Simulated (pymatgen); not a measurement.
# ScBiO₃ with part of its Sc replaced by In

ScBiO₃, monoclinic, space group Cc (No. 9); a = 9.981 Å, b = 5.894 Å, c = 10.150 Å and β = 108.9° (computed by DFT). Kinematic patterns for neutrons of 1.225 Å, with 50 % of the Sc atoms replaced at random by In. Each pattern is scaled to its strongest line.

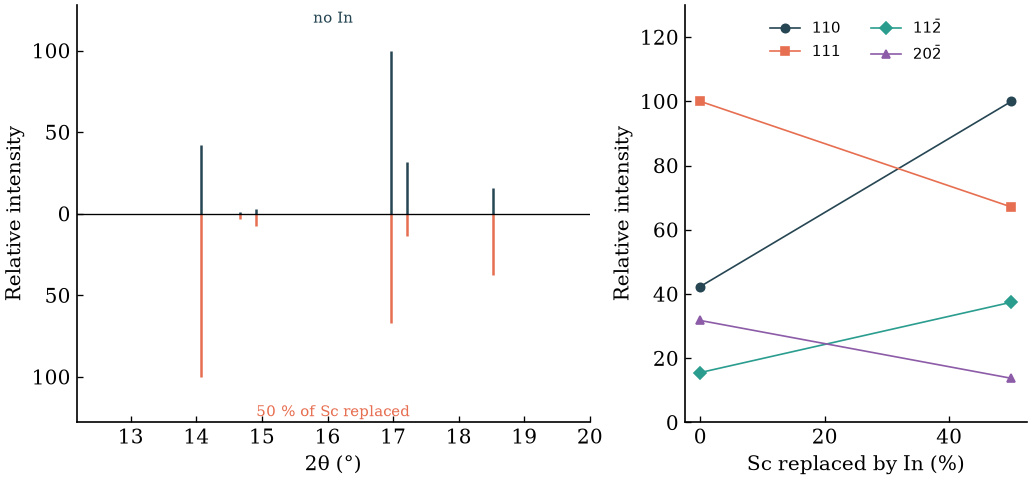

(110) at 14.07° changes most, from 42 % of the strongest line to 100 %. For neutrons Sc has a scattering length of 12.3 fm and In one of 4.1 fm, so the site's average goes to 8.2 fm. The cell was kept fixed, so the lines stay where they are; in a real solid solution the lattice constants would change too and shift them. The run says nothing on whether this crystal structure is the stable one.

Wall times of the underlying runs (pymatgen, neutron powder pattern, ScBiO3): 2 runs, 2.2 s each, on 1 thread of Arm Neoverse N1, shared host.
